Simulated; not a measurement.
# ZnS: conductivity and thermopower by direction

Wurtzite-2H (ZnS) (space group P6₃mc, No. 186); a = 3.738 Å and c = 6.143 Å. The plot compares the c axis with directions perpendicular to it, at 300 K. Bands from the unnamed code (LDA, 18 × 18 × 10 k-points) were interpolated to a fine mesh. The Boltzmann equation is solved for rigid bands with a constant relaxation time τ. The cell was relaxed with the same functional.

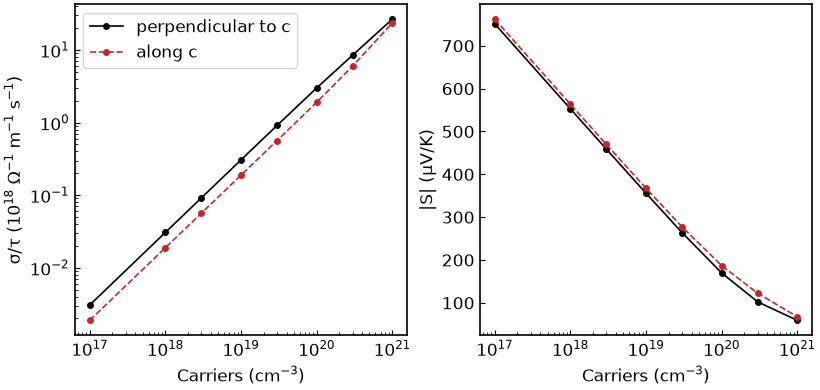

At 10²⁰ holes per cm³ σ/τ is 1.6 times as large perpendicular to c as along it, while |S| differs by 17 µV/K (170 perpendicular to c, 187 along it). The ratio is that of σ/τ; a relaxation time that depends on direction would change it. ZnS usually takes another structure.

Values given without a source come from calculations.

Measured cost of this study's runs, whether or not they are used above (unnamed code, LDA, ZnS, 4 atoms, cutoff 420 eV), all on 2 threads of Intel Xeon at 2.60GHz (Ice Lake), shared host:

| run | k-mesh | dense mesh | runs | wall time |
| --- | --- | --- | --- | --- |
| SCF | 6×6×4 | – | 1 | 2.6 s |
| cell relaxation | 9×9×6 | – | 2 | 6.5 to 19 s each |
| SCF | 9×9×6 | – | 1 | 2.8 s |
| SCF, dense-mesh levels and bands, from a saved state | 9×9×6 | 18×18×10 | 1 | 14 s |
| SCF and states at listed k-points, from a saved state | 9×9×6 | – | 3 | 3.8 to 10 s each |
